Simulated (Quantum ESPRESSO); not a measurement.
# E(q) of MnPd from supercells, part 2 of 2

Aim: the energy of flat spin spirals of MnPd that close within a few cells.

Quantum ESPRESSO 7.5; LDA; plane waves with GBRV 1.5 LDA potentials, no spin-orbit coupling, flat spiral in a supercell.

So far, absolute magnetization (μB): step 2 (parallel moments, one cell) 4.41.

## (5) One turn in 4 cells along the input cell's a

Neighbouring cells are turned by 90° in the xy plane; the cell holds 8 atoms.

The input, pw.in:

```
&CONTROL
  calculation = 'scf'
  prefix = 'pwscf'
  outdir = './tmp'
  pseudo_dir = './pseudo'
  disk_io = 'nowf'
/
&SYSTEM
  ibrav = 0
  nat = 8
  ntyp = 8
  ecutwfc = 34
  ecutrho = 238
  nbnd = 154
  occupations = 'smearing'
  smearing = 'fd'
  degauss = 0.00734986
  noncolin = .true.
  starting_magnetization(1) = 0.2333
  angle1(1) = 90
  angle2(1) = 0
  starting_magnetization(2) = 0.2333
  angle1(2) = 90
  angle2(2) = 90
  starting_magnetization(3) = 0.2333
  angle1(3) = 90
  angle2(3) = 180
  starting_magnetization(4) = 0.2333
  angle1(4) = 90
  angle2(4) = -90
  starting_magnetization(5) = 0
  starting_magnetization(6) = 0
  starting_magnetization(7) = 0
  starting_magnetization(8) = 0
/
&ELECTRONS
  conv_thr = 8d-08
  electron_maxstep = 150
  mixing_beta = 0.3
/
ATOMIC_SPECIES
Mn1    54.9380 mn_lda_v1.5.uspp.F.UPF
Mn2    54.9380 mn_lda_v1.5.uspp.F.UPF
Mn3    54.9380 mn_lda_v1.5.uspp.F.UPF
Mn4    54.9380 mn_lda_v1.5.uspp.F.UPF
Pd1   106.4200 pd_lda_v1.4.uspp.F.UPF
Pd2   106.4200 pd_lda_v1.4.uspp.F.UPF
Pd3   106.4200 pd_lda_v1.4.uspp.F.UPF
Pd4   106.4200 pd_lda_v1.4.uspp.F.UPF
CELL_PARAMETERS angstrom
  12.4405003200    0.0000000000    0.0000000000
   0.0000000000    3.1101250800    0.0000000000
   0.0000000000    0.0000000000    3.1101250800
ATOMIC_POSITIONS crystal
Mn1     0.0000000000    0.0000000000    0.0000000000
Mn2     0.2500000000    0.0000000000    0.0000000000
Mn3     0.5000000000    0.0000000000    0.0000000000
Mn4     0.7500000000    0.0000000000    0.0000000000
Pd1     0.1250000000    0.5000000000    0.5000000000
Pd2     0.3750000000    0.5000000000    0.5000000000
Pd3     0.6250000000    0.5000000000    0.5000000000
Pd4     0.8750000000    0.5000000000    0.5000000000
K_POINTS automatic
3 6 6 0 0 0
```

Launch:

```bash
> OMP_NUM_THREADS=1 mpirun -n 4 pw.x -nk 4 -in pw.in > pw.out
```

The program printed:

```text
     [... lines left out ...]
Program PWSCF v.7.5 starts
     [... lines left out ...]
     number of atoms/cell      =            8
     [... lines left out ...]
     number of electrons       =       124.00
     number of Kohn-Sham states=          154
     kinetic-energy cutoff     =      34.0000  Ry
     charge density cutoff     =     238.0000  Ry
     scf convergence threshold =      8.0E-08
     [... lines left out ...]
     Noncollinear calculation without spin-orbit
     [... lines left out ...]
      2 Sym. Ops. (no inversion) found
     [... lines left out ...]
     number of k points=    60  Fermi-Dirac smearing, width (Ry)=  0.0073
     [... lines left out ...]
     iteration # 21     ecut=    34.00 Ry     beta= 0.30
     [... lines left out ...]
     atom number    1 relative position :    0.0000   0.0000   0.0000
     [... lines left out ...]
     magnetization :          3.823725   -0.000033    0.000000
     [... lines left out ...]
     atom number    2 relative position :    0.2500   0.0000   0.0000
[...]
magnetization :          0.000181    3.823711   -0.000000
[...]
atom number    3 relative position :    0.5000   0.0000   0.0000
[...]
magnetization :         -3.823732   -0.000093   -0.000000
[...]
atom number    4 relative position :    0.7500   0.0000   0.0000
[...]
magnetization :          0.000131   -3.823738    0.000000
     [... lines left out ...]
     atom number    5 relative position :    0.1250   0.1250   0.1250
     [... lines left out ...]
     magnetization :          0.162198    0.162188   -0.000000
     [... lines left out ...]
     atom number    6 relative position :    0.3750   0.1250   0.1250
     [... lines left out ...]
     magnetization :         -0.162168    0.162176    0.000000
     [... lines left out ...]
     atom number    7 relative position :    0.6250   0.1250   0.1250
     [... lines left out ...]
     magnetization :         -0.162160   -0.162170   -0.000000
     [... lines left out ...]
     atom number    8 relative position :    0.8750   0.1250   0.1250
     [... lines left out ...]
     magnetization :          0.162191   -0.162184    0.000000
     [... lines left out ...]
     the Fermi energy is    16.1682 ev
!    total energy              =   -1639.88198535 Ry
     estimated scf accuracy    <       0.00000006 Ry
     smearing contrib. (-TS)   =      -0.01282822 Ry
     [... lines left out ...]
     total magnetization       =     0.00    -0.00     0.00 Bohr mag/cell
     absolute magnetization    =    17.08 Bohr mag/cell
     convergence has been achieved in  21 iterations
```

Run time: 10 min. Hardware: 4 MPI ranks of Arm Neoverse V2, shared host; peak memory 1.6 GiB; 41 min of CPU time.

Read from the output:

- smearing term TS: 0.1745 eV
- magnetization: 0, 0, 0 μB
- absolute magnetization: 17.08 μB
- final state: non-collinear
- largest moment: 3.824 μB

## (6) An input with a fault

One input was spoiled on purpose, to see how the program answers.

The input, pw.in:

```
&CONTROL
  calculation = 'scf'
  prefix = 'pwscf'
  outdir = './tmp'
  pseudo_dir = './pseudo'
  disk_io = 'nowf'
/
&SYSTEM
  ibrav = 0
  nat = 2
  ntyp = 2
  ecutwfc = 34
  ecutrho = 238
  nbnd = 24
  occupations = 'smearing'
  smearing = 'fd'
  degauss = 0.29399458
  nspin = 2
  starting_magnetization(1) = 0.2333
  starting_magnetization(2) = 0
/
&ELECTRONS
  conv_thr = 2d-08
  electron_maxstep = 60
  mixing_beta = 0.3
/
ATOMIC_SPECIES
Mn     54.9380 mn_lda_v1.5.uspp.F.UPF
Pd    106.4200 pd_lda_v1.4.uspp.F.UPF
CELL_PARAMETERS angstrom
   3.1101250800    0.0000000000    0.0000000000
   0.0000000000    3.1101250800    0.0000000000
   0.0000000000    0.0000000000    3.1101250800
ATOMIC_POSITIONS crystal
Mn      0.0000000000    0.0000000000    0.0000000000
Pd      0.5000000000    0.5000000000    0.5000000000
K_POINTS automatic
6 6 6 0 0 0
```

The program printed:

```text
[banner, memory and clock lines left out]
Program PWSCF v.7.5 starts

     Message from routine setup:
     using ibrav=0 with symmetry is DISCOURAGED, use correct ibrav instead

     bravais-lattice index     =            0
     lattice parameter (alat)  =       5.8773  a.u.
     unit-cell volume          =     203.0160 (a.u.)^3
     number of atoms/cell      =            2
     number of atomic types    =            2
     number of electrons       =        31.00
     number of Kohn-Sham states=           24
     kinetic-energy cutoff     =      34.0000  Ry
     charge density cutoff     =     238.0000  Ry
     scf convergence threshold =      2.0E-08
     mixing beta               =       0.3000
     number of iterations used =            8  plain     mixing
     Exchange-correlation=  SLA  PZ   NOGX NOGC
                           (   1   1   0   0   0   0   0)

     [... lines left out ...]
     PseudoPot. # 1 for Mn read from file:
     mn_lda_v1.5.uspp.F.UPF
     Pseudo is Ultrasoft + core correction, Zval = 15.0

     PseudoPot. # 2 for Pd read from file:
     pd_lda_v1.4.uspp.F.UPF
     Pseudo is Ultrasoft + core correction, Zval = 16.0

     atomic species   valence    mass     pseudopotential
     Mn               15.00    54.93800     Mn( 1.00)
     Pd               16.00   106.42000     Pd( 1.00)

     Starting magnetic structure
     atomic species   magnetization
     Mn              0.233
     Pd              0.000

     48 Sym. Ops., with inversion, found

   Cartesian axes

     site n.     atom                  positions (alat units)
         1        Mn     tau(   1) = (   0.0000000   0.0000000   0.0000000  )
         2        Pd     tau(   2) = (   0.5000000   0.5000000   0.5000000  )

     number of k points=    20  Fermi-Dirac smearing, width (Ry)=  0.2940

     Dense  grid:    12557 G-vectors     FFT dimensions: (  30,  30,  30)

     Smooth grid:     5449 G-vectors     FFT dimensions: (  24,  24,  24)

     Check: negative core charge=   -0.000022
     Generating pointlists ...
     new r_m :   0.3572 (alat units)  2.0996 (a.u.) for type    1
     new r_m :   0.3572 (alat units)  2.0996 (a.u.) for type    2

     Initial potential from superposition of free atoms

     starting charge      29.9999, renormalised to      31.0000

     negative rho (up, down):  3.897E-02 3.904E-02
     Starting wfcs are   25 randomized atomic wfcs

     Self-consistent Calculation

     iteration #  1     ecut=    34.00 Ry     beta= 0.30
     Davidson diagonalization with overlap
     ethr =  1.00E-02,  avg # of iterations =  3.4

     negative rho (up, down):  3.864E-02 3.870E-02

     total energy              =    -412.18409303 Ry
     estimated scf accuracy    <       4.22869539 Ry

     total magnetization       =     0.89 Bohr mag/cell
     absolute magnetization    =     0.89 Bohr mag/cell

     [... further iterations left out ...]

     iteration # 11     ecut=    34.00 Ry     beta= 0.30
     Davidson diagonalization with overlap
     ethr =  6.62E-11,  avg # of iterations =  4.1

     negative rho (up, down):  4.058E-02 4.058E-02

     Magnetic moment per site  (integrated on atomic sphere of radius R)
     atom   1 (R=0.357)  charge= 13.6756  magn= -0.0000
     atom   2 (R=0.357)  charge= 14.0039  magn= -0.0000

     End of self-consistent calculation

     [... lines left out ...]
     the Fermi energy is    17.7233 ev

!    total energy              =    -413.10198603 Ry
     estimated scf accuracy    <          5.9E-10 Ry
     smearing contrib. (-TS)   =      -4.80120614 Ry
     internal energy E=F+TS    =    -408.30077989 Ry

     The total energy is F=E-TS. E is the sum of the following terms:
     one-electron contribution =    -146.46849973 Ry
     hartree contribution      =      92.86698494 Ry
     xc contribution           =     -56.99897183 Ry
     ewald contribution        =    -297.70029327 Ry

     total magnetization       =    -0.00 Bohr mag/cell
     absolute magnetization    =     0.00 Bohr mag/cell

     convergence has been achieved in  11 iterations
```

Elapsed: 4 s, on 4 MPI ranks; peak memory 0.25 GiB; 15 s of CPU time.

Convergence was reached, yet the input spoils the result.

The fault in the input: a smearing of electronvolts.

## (7) The spirals together

Spirals:

```csv
q along the reciprocal vector,energy less that at q = 0 (meV a seeded atom),largest site moment (μB),typed angles kept,CPU time (s)
0,0,3.853,yes,125.4
0.25,-11.9,3.824,yes,2438
0.3333,-13.27,3.811,yes,1418
0.5,-15.04,3.797,yes,242.7
```

Energy less that at q = 0, self-consistent against path:

```csv
path (Å⁻¹),"energy less that at q = 0, self-consistent (meV a seeded atom)"
0.000,0
0.505,-11.9
0.673,-13.3
1.010,-15.0
```

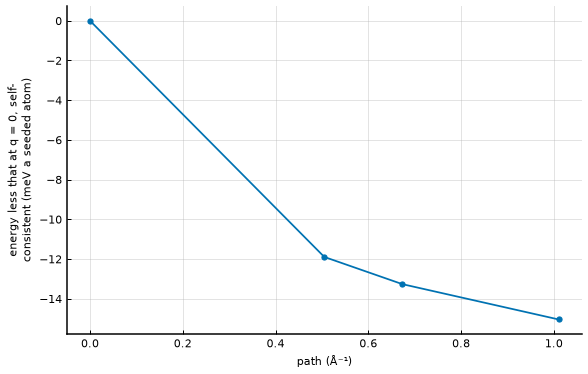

Energy less that at q = 0, self-consistent, plotted against path.

## (8) Results

| Quantity | Value |
| --- | --- |
| lowest point | q = 0.5 along a*, -15.0 meV a seeded atom |
| highest point | q = 0, 0 meV a seeded atom |

What this shows: The state at q = 0.5 lies 15 meV a seeded atom under the parallel one, with neighbouring cells opposed. The moment changes by 1.5 % between the spirals. The cell of 4 repeats took 19 times the CPU time of the single cell, though its mesh is shorter in proportion. Here a and a* are vectors of the cell in the input, which need not be the conventional cell, and only this direction was probed. The mesh is coarse, so differences of some ten meV can be noise in a metal. Energies are free energies at an electronic temperature of 1160 K, which lowers moments and differences where the moments are itinerant. The cutoff lies under the 40 Ry that these files are usually run at.

[Logs and program files are shortened in this print: banners, set-up blocks, solver, clock and traceback lines can be left out without a mark of their own.]

[Logs are printed without paths, hosts, clocks, repeated set-up lines and the standing remarks that a program may print on its own settings, such as how far it seeks lower states.]

[Hosts, paths, dates, database ids (printed as entryN), source tags and the programs' standing remarks are cut or masked in the printed files.]

[Where a cell is said to come from a database of computed structures, the database is the Materials Project.]
